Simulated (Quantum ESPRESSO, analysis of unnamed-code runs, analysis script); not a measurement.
# How much does a low cutoff cost V_O in Al2O3 (R-3c)? (Quantum ESPRESSO)

Aim: the levels and formation energies of V_O in Al2O3 (R-3c), first at a low plane-wave cutoff, which gives cheap structures, then at a higher one. The model is a cell of 80 host atoms with 1 O taken out.

Calculated with Quantum ESPRESSO 7.5; two cutoffs on one cell.

## (1) The structure

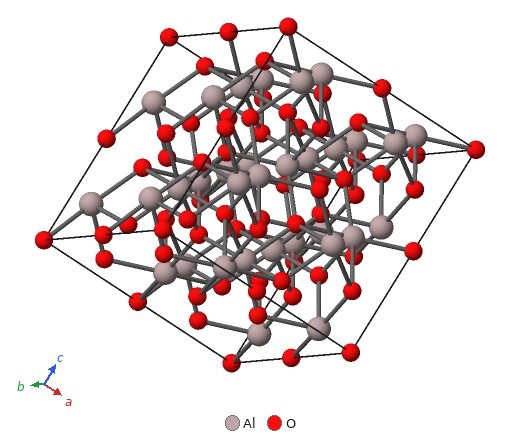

The cell as given, from a free direction (aluminium light grey, oxygen red). Bonds to atoms that aren't drawn are left out. Some periodic images of atoms are drawn too.

The cell holds 79 atoms: 32 Al and 47 O. Cell: a = 10.328 Å, b = 10.328 Å, c = 10.328 Å, α = 55.4°, β = 55.4°, γ = 55.4°. It derives from Al2O3 (space group R-3c). Nearest the centre at fractional (0.625, 0.278, 0.472): Al2 at 1.87 Å, Al41 at 1.87 Å, Al52 at 1.98 Å, Al53 at 1.98 Å, O79 at 2.54 Å, O16 at 2.54 Å, O57 at 2.64 Å, O18 at 2.64 Å.

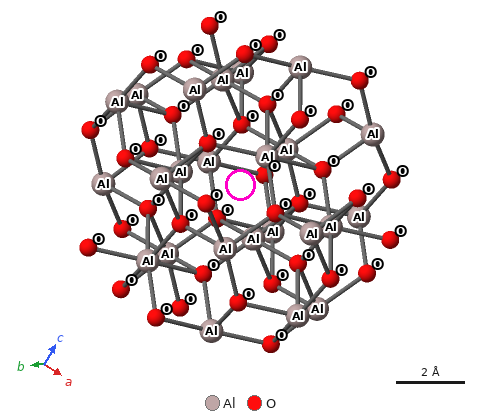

The atoms within 5 Å of the centre. A ring marks the centre wherever it is empty.

Coordinates:

```xyz
79
Lattice="4.7967 2.7694 8.7167 -4.7967 2.7694 8.7167 0.0000 -5.5388 8.7167" Properties=species:S:1:pos:R:3 pbc="T T T"
Al    0.0000    0.0000    8.4707
Al    0.0000    0.0000   11.1418
Al    0.0000    0.0000    1.9332
Al    0.0000    0.0000    4.6043
O     0.9325   -1.3847    5.4479
O     1.6654    0.1152    7.6271
O    -1.6654   -0.1152    5.4479
O     0.7329    1.4999    5.4479
O    -0.7329   -1.4999    7.6271
O    -0.9325    1.3847    7.6271
Al    0.0000   -2.7694   12.8290
Al    0.0000   -2.7694   15.5002
Al    0.0000   -2.7694    6.2915
Al    0.0000   -2.7694    8.9627
O     0.9325   -4.1541    9.8063
O     1.6654   -2.6542   11.9854
O    -1.6654   -2.8846    9.8063
O     0.7329   -1.2695    9.8063
O    -0.7329   -4.2693   11.9854
O    -0.9325   -1.3847   11.9854
Al   -2.3984    1.3847   12.8290
Al   -2.3984    1.3847   15.5002
Al   -2.3984    1.3847    6.2915
Al   -2.3984    1.3847    8.9627
O    -1.4659    0.0000    9.8063
O    -0.7329    1.4999   11.9854
O    -4.0638    1.2695    9.8063
O    -1.6654    2.8846    9.8063
O    -3.1313   -0.1152   11.9854
O    -3.3308    2.7694   11.9854
Al   -2.3984   -1.3847   17.1874
Al   -2.3984   -1.3847   19.8585
Al   -2.3984   -1.3847   10.6499
Al   -2.3984   -1.3847   13.3210
O    -1.4659   -2.7694   14.1646
O    -0.7329   -1.2695   16.3438
O    -4.0638   -1.4999   14.1646
O    -1.6654    0.1152   14.1646
O    -3.1313   -2.8846   16.3438
O    -3.3308    0.0000   16.3438
Al    2.3984    1.3847   12.8290
Al    2.3984    1.3847   15.5002
Al    2.3984    1.3847    6.2915
Al    2.3984    1.3847    8.9627
O     3.3308    0.0000    9.8063
O     4.0638    1.4999   11.9854
O     0.7329    1.2695    9.8063
O     3.1313    2.8846    9.8063
O     1.4659    2.7694   11.9854
Al    2.3984   -1.3847   17.1874
Al    2.3984   -1.3847   19.8585
Al    2.3984   -1.3847   10.6499
Al    2.3984   -1.3847   13.3210
O     3.3308   -2.7694   14.1646
O     4.0638   -1.2695   16.3438
O     0.7329   -1.4999   14.1646
O     3.1313    0.1152   14.1646
O     1.6654   -2.8846   16.3438
O     1.4659    0.0000   16.3438
Al    0.0000    2.7694   17.1874
Al    0.0000    2.7694   19.8585
Al    0.0000    2.7694   10.6499
Al    0.0000    2.7694   13.3210
O     0.9325    1.3847   14.1646
O     1.6654    2.8846   16.3438
O    -1.6654    2.6542   14.1646
O     0.7329    4.2693   14.1646
O    -0.7329    1.2695   16.3438
O    -0.9325    4.1541   16.3438
Al    0.0000    0.0000   21.5457
Al    0.0000    0.0000   24.2169
Al    0.0000    0.0000   15.0082
Al    0.0000    0.0000   17.6794
O     0.9325   -1.3847   18.5230
O     1.6654    0.1152   20.7021
O    -1.6654   -0.1152   18.5230
O     0.7329    1.4999   18.5230
O    -0.7329   -1.4999   20.7021
O    -0.9325    1.3847   20.7021
```

Screening for the image-charge correction: ε∞ = (3.30, 3.30, 3.26) along x, y and z, ε0 = (9.71, 9.71, 11.85) along x, y and z, from a response run on this crystal (DFPT, PBEsol, ph.x of Quantum ESPRESSO) at that run's own cell.

The relaxed host is scaled by +0.4 % along all axes; the dielectric constants are those of the unstrained host.

The cell's shortest repeat is 9.6 Å.

## (2) The charge states at 27 Ry

Each charge needs its own total energy at its own relaxed structure. The first state starts from small random displacements of the atoms near the defect, and the others from the structure of a charge already relaxed. A uniform background keeps charged cells neutral.

Method: Quantum ESPRESSO plane-wave DFT, PBEsol, GBRV 1.5 PBEsol potentials. One state in full; the table below says how the others differ.

pw.in reads:

```
&CONTROL
  calculation = 'relax'
  prefix = 'pwscf'
  outdir = './tmp'
  pseudo_dir = './pseudo'
  tprnfor = .true.
  disk_io = 'low'
  nstep = 70
  forc_conv_thr = 0.0019
  etot_conv_thr = 0.0001
/
&SYSTEM
  ibrav = 0
  nat = 79
  ntyp = 2
  ecutwfc = 27
  ecutrho = 216
  nbnd = 192
  occupations = 'fixed'
  tot_charge = 2
  nosym = .true.
/
&ELECTRONS
  conv_thr = 8d-08
  electron_maxstep = 100
  mixing_beta = 0.5
/
&IONS
  ion_dynamics = 'bfgs'
/
ATOMIC_SPECIES
Al    26.9815 al_pbesol_v1.uspp.F.UPF
O     15.9990 o_pbesol_v1.2.uspp.F.UPF
CELL_PARAMETERS angstrom
   4.7967112842    2.7693826042    8.7166866242
  -4.7967112842    2.7693826042    8.7166866242
   0.0000000000   -5.5387652084    8.7166866242
ATOMIC_POSITIONS crystal
Al     0.3239268127    0.3239268127    0.3239268127
Al     0.4298119782    0.4200064967    0.4269495459
[... 13 atom lines left out ...]
O      0.4731239982    0.1205905488    0.7763615980
[... 1 atom line left out ...]
O      0.3778286957    0.2250638662    0.5274776095
[... 22 atom lines left out ...]
Al     0.8265462022    0.3183013486    0.3277828283
[... 3 atom lines left out ...]
O      0.7218506314    0.0293626143    0.3696223024
[... 1 atom line left out ...]
O      0.5288227928    0.3800929604    0.2170992308
[... 4 atom lines left out ...]
Al     0.5770962261    0.0712166814    0.5696801118
Al     0.6801877523    0.1734201727    0.6716961618
[... 2 atom lines left out ...]
O      0.5244382492    0.3718630178    0.7278792346
O      0.8735800331    0.2175061928    0.5292989253
[... 6 atom lines left out ...]
O      0.7226269411    0.5258229178    0.3804725718
[... 14 atom lines left out ...]
O      0.7733728870    0.9712106022    0.6253673179
K_POINTS crystal
1
0.25 0.25 0.25 1.0
```

pp_potential.in reads:

```
&INPUTPP
  prefix = 'pwscf'
  outdir = './tmp'
  filplot = 'potential.dat'
  plot_num = 11
/
&PLOT
  nfile = 1
  filepp(1) = 'potential.dat'
  iflag = 3
  output_format = 6
  fileout = 'potential.cube'
/
```

Run with:

```
$ OMP_NUM_THREADS=1 mpirun -n 4 pw.x -in pw.in > pw.out
$ OMP_NUM_THREADS=1 mpirun -n 4 pp.x -in pp_potential.in > pp_potential.out
```

The log of the run:

```text
[shortened: banners, details of potentials and solvers, and blank lines are left out]
     one sub-group per band group will be used
     scalapack distributed-memory algorithm (size of sub-group:  2*  2 procs)
     bravais-lattice index     =            0
     lattice parameter (alat)  =      19.5163  a.u.
     unit-cell volume          =    4688.4126 (a.u.)^3
     number of atoms/cell      =           79
     number of atomic types    =            2
     number of electrons       =       376.00
     number of Kohn-Sham states=          192
     kinetic-energy cutoff     =      27.0000  Ry
     charge density cutoff     =     216.0000  Ry
     scf convergence threshold =      8.0E-08
     mixing beta               =       0.5000
     number of iterations used =            8  plain     mixing
     energy convergence thresh.=      1.0E-04
     force convergence thresh. =      1.9E-03
     Exchange-correlation= SLA  PW   PSX  PSC
                           (   1   4  10   8   0   0   0)
[...]
total energy              =   -1738.86079341 Ry
     estimated scf accuracy    <          3.5E-09 Ry
     iteration #  6     ecut=    27.00 Ry     beta= 0.50
[...]
k = 0.0000 0.0000 0.2962 ( 11040 PWs)   bands (ev):
   -11.7731 -11.2814 -10.9369 -10.8656 -10.7871 -10.7679 -10.7183 -10.7068
[...]
highest occupied, lowest unoccupied level (ev):     7.1788   10.8927
!    total energy              =   -1738.86079341 Ry
     estimated scf accuracy    <          2.8E-10 Ry
[...]
convergence has been achieved in   6 iterations
     Forces acting on atoms (cartesian axes, Ry/au):
     atom    1 type  1   force =    -0.00000173    0.00007461   -0.00015529
[...]
Total force =     0.005242     Total SCF correction =     0.000032
[...]
bfgs converged in  13 scf cycles and  12 bfgs steps
[...]
End of BFGS Geometry Optimization
     Final energy             =   -1738.8607934079 Ry
[...]
ATOMIC_POSITIONS (crystal)
Al               0.3217290678        0.3211191042        0.3209670210
[...]
JOB DONE.
```

The job ended after 6.7 min (4 MPI ranks of Arm Neoverse V2, shared host; peak memory 1.5 GiB; 27 min of CPU time).

The runs, on 4 MPI ranks of Arm Neoverse V2, shared host:

| charge | moment held (μB) | k-points | occupations | outcome | force calls | largest force component (eV/Å) | time |
| --- | --- | --- | --- | --- | --- | --- | --- |
| +2 | no spin | one point at (¼, ¼, ¼) | fixed | converged | 13 | 0.028 | 6.7 min |
| 0 | no spin | one point at (¼, ¼, ¼) | fixed | converged | 13 | 0.027 | 6.6 min |
| +1 | 1 | one point at (¼, ¼, ¼) | fixed | converged | 11 | 0.029 | 13 min |

## (3) The charge states at 40 Ry

Each charge needs its own total energy at its own relaxed structure. These runs start from structures relaxed at a lower cutoff in the same cell. A uniform background keeps charged cells neutral.

Method: Quantum ESPRESSO plane-wave DFT, PBEsol, GBRV 1.5 PBEsol potentials. One state in full; the table below says how the others differ.

pw.in reads:

```
&CONTROL
  calculation = 'relax'
  prefix = 'pwscf'
  outdir = './tmp'
  pseudo_dir = './pseudo'
  tprnfor = .true.
  disk_io = 'low'
  nstep = 70
  forc_conv_thr = 0.00097
  etot_conv_thr = 0.0001
/
&SYSTEM
  ibrav = 0
  nat = 79
  ntyp = 2
  ecutwfc = 40
  ecutrho = 324
  nbnd = 192
  occupations = 'fixed'
  tot_charge = 2
  nosym = .true.
/
&ELECTRONS
  conv_thr = 8d-08
  electron_maxstep = 100
  mixing_beta = 0.5
/
&IONS
  ion_dynamics = 'bfgs'
/
ATOMIC_SPECIES
Al    26.9815 al_pbesol_v1.uspp.F.UPF
O     15.9990 o_pbesol_v1.2.uspp.F.UPF
CELL_PARAMETERS angstrom
   4.7967112842    2.7693826042    8.7166866242
  -4.7967112842    2.7693826042    8.7166866242
   0.0000000000   -5.5387652084    8.7166866242
ATOMIC_POSITIONS crystal
Al     0.3217290678    0.3211191042    0.3209670210
Al     0.3955022757    0.4470060383    0.4179301402
[... 13 atom lines left out ...]
O      0.4792925891    0.1297568026    0.7644340629
[... 1 atom line left out ...]
O      0.3796361374    0.2254571885    0.5264004841
[... 22 atom lines left out ...]
Al     0.8549938809    0.3317054151    0.3026780582
[... 3 atom lines left out ...]
O      0.7175724279    0.0369138653    0.3783905724
[... 1 atom line left out ...]
O      0.5273859853    0.3757903343    0.2287392628
[... 4 atom lines left out ...]
Al     0.5673079988    0.0553922719    0.5847381928
Al     0.6830960321    0.1649189011    0.6942665791
[... 2 atom lines left out ...]
O      0.5328947198    0.3713012471    0.7126467528
O      0.8707865104    0.2232913308    0.5241725480
[... 6 atom lines left out ...]
O      0.7232069823    0.5210445055    0.3737580344
[... 14 atom lines left out ...]
O      0.7711666020    0.9852557457    0.6198721203
K_POINTS crystal
1
0.25 0.25 0.25 1.0
```

pp_potential.in is that of step 2.

The log of the run:

```text
[shortened: banners, details of potentials and solvers, and blank lines are left out]
[banner, memory and clock lines left out]
     one sub-group per band group will be used
     bravais-lattice index     =            0
     lattice parameter (alat)  =      19.5163  a.u.
     unit-cell volume          =    4688.4126 (a.u.)^3
     number of atoms/cell      =           79
     number of atomic types    =            2
     number of electrons       =       376.00
     number of Kohn-Sham states=          192
     kinetic-energy cutoff     =      40.0000  Ry
     charge density cutoff     =     324.0000  Ry
     scf convergence threshold =      8.0E-08
     mixing beta               =       0.5000
     number of iterations used =            8  plain     mixing
     energy convergence thresh.=      1.0E-04
     force convergence thresh. =      9.7E-04
     Exchange-correlation= SLA  PW   PSX  PSC
                           (   1   4  10   8   0   0   0)
     nstep                     =           70
[...]
energy             new  =   -1740.1597026305 Ry
     new trust radius        =       0.0021605402 bohr
[...]
ATOMIC_POSITIONS (crystal)
Al               0.3217271286        0.3211279478        0.3209648529
[...]
Self-consistent Calculation
[...]
k = 0.0000 0.0000 0.2962 ( 20043 PWs)   bands (ev):
   -11.7261 -11.2319 -10.8849 -10.8130 -10.7347 -10.7155 -10.6652 -10.6541
[...]
highest occupied, lowest unoccupied level (ev):     7.1686   10.8878
!    total energy              =   -1740.15980092 Ry
[...]
convergence has been achieved in   6 iterations
     Forces acting on atoms (cartesian axes, Ry/au):
     atom    1 type  1   force =     0.00009713    0.00003095    0.00008160
[...]
Total force =     0.003029     Total SCF correction =     0.000023
[...]
bfgs converged in   3 scf cycles and   2 bfgs steps
[...]
End of BFGS Geometry Optimization
     Final energy             =   -1740.1598009172 Ry
[...]
ATOMIC_POSITIONS (crystal)
Al               0.3217375235        0.3211285283        0.3209675667
```

It took 2.4 min on 4 MPI ranks; peak memory 1.6 GiB.

The runs, on 4 MPI ranks of Arm Neoverse V2, shared host:

| charge | moment held (μB) | k-points | occupations | outcome | force calls | largest force component (eV/Å) | time |
| --- | --- | --- | --- | --- | --- | --- | --- |
| +2 | no spin | one point at (¼, ¼, ¼) | fixed | converged | 3 | 0.018 | 2.4 min |
| 0 | no spin | one point at (¼, ¼, ¼) | fixed | converged | 3 | 0.015 | 2.3 min |
| +1 | 1 | one point at (¼, ¼, ¼) | fixed | converged | 3 | 0.012 | 4.9 min |

## (4) Corrections

A charged cell interacts with its periodic copies and the background. The energy of a point charge, screened by the host's static dielectric constant, removes the leading part. The potential at far atoms (Gaussian weight of 0.7 Å), less the host's and less the model's, gives a shift, which enters times the charge. Each cutoff has its own host run, band edges and elemental references.

The cutoff of 27 Ry, by state, in eV:

| charge | moment (μB) | energy over the host, electrons at the valence top | point-charge term | shift at far sites | its spread | correction |
| --- | --- | --- | --- | --- | --- | --- |
| +2 | 0 | 437.222 | 0.905 | -0.207 | 0.085 | 0.491 |
| 0 | 0 | 442.905 | 0.000 | -0.110 | 0.015 | 0.000 |
| +1 | 1 | 440.050 | 0.226 | -0.160 | 0.036 | 0.066 |

The cutoff of 40 Ry, by state, in eV:

| charge | moment (μB) | energy over the host, electrons at the valence top | point-charge term | shift at far sites | its spread | correction |
| --- | --- | --- | --- | --- | --- | --- |
| +2 | 0 | 437.600 | 0.905 | -0.207 | 0.085 | 0.492 |
| 0 | 0 | 443.285 | 0.000 | -0.108 | 0.015 | 0.000 |
| +1 | 1 | 440.427 | 0.226 | -0.159 | 0.037 | 0.068 |

## (5) Side by side

Gap and levels in eV, each from its own valence top; in brackets without the correction:

| cutoff | gap | (+2/+1) | (+1/0) |
| --- | --- | --- | --- |
| 27 Ry | 5.808 | 2.403 (2.828) | 2.789 (2.855) |
| 40 Ry | 5.860 | 2.403 (2.827) | 2.789 (2.857) |

Formation energies in eV, Fermi level at the valence top, the exchanged atoms taken from or given to their elements:

| charge | 27 Ry | 40 Ry | difference |
| --- | --- | --- | --- |
| +2 | 1.657 | 1.642 | -0.015 |
| +1 | 4.059 | 4.045 | -0.014 |
| 0 | 6.848 | 6.835 | -0.013 |

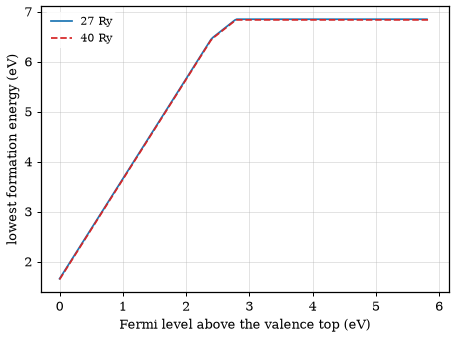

Lowest formation energy against the Fermi level, by cutoff.

## (6) Outcome

| Quantity | Value |
| --- | --- |
| difference in the gap | 0.052 eV |
| largest difference in a level | 0.000 eV |
| largest difference in a formation energy | 0.015 eV |

The corrected levels differ by at most 0.000 eV, the gaps by 0.052 eV and the formation energies by 0.015 eV. The cutoff of 27 Ry gives (+2/+1) at 2.40 and (+1/0) at 2.79 eV above the valence top, in a gap of 5.81 eV (charges 0 to +2 were run). The cutoff of 40 Ry gives (+2/+1) at 2.40 and (+1/0) at 2.79 eV above the valence top, in a gap of 5.86 eV (charges 0 to +2 were run). From the first structures the second relaxations gained at most 0.001 eV. The remarks that follow take the numbers of the cutoff of 40 Ry. The cell is strained by 0.35 % along each axis, and the dielectric constants are those of the unstrained crystal. The potential shift scatters over the far sites; times the charge that is up to 0.17 eV, a measure of how far the corrections hold. Under Al-rich conditions the lowest formation energy of the charges run is negative for Fermi levels from 0.00 to 1.76 eV. The elemental reference is the O2 molecule, taken at 0 K, with no correction of the binding and no zero-point energy. Core time for the states listed: 1.7 h with the cutoff of 27 Ry, the first from displaced ideal sites and the others chained to it, 38 min with the cutoff of 40 Ry from relaxed ones, on shared hosts. Two cutoffs alone don't show that the higher one is converged. What this leaves open: one k-point off the zone centre stands for the whole zone; PBEsol makes the gap too small and tends to spread out bound carriers.

[Logs are printed without paths, hosts, clocks, repeated set-up lines and the standing remarks that a program may print on its own settings, such as how far it seeks lower states.]

[Hosts, paths, dates, database ids (printed as entryN), source tags and the programs' standing remarks are cut or masked in the printed files.]

[Where a table of states has a column of steps, it counts the stored structures, which are thinned; the runs took as many ionic steps or more.]

[For some hosts the program warned that the k-mesh of the response run may be too coarse for force constants and the static dielectric constant; such warnings are not shown here.]
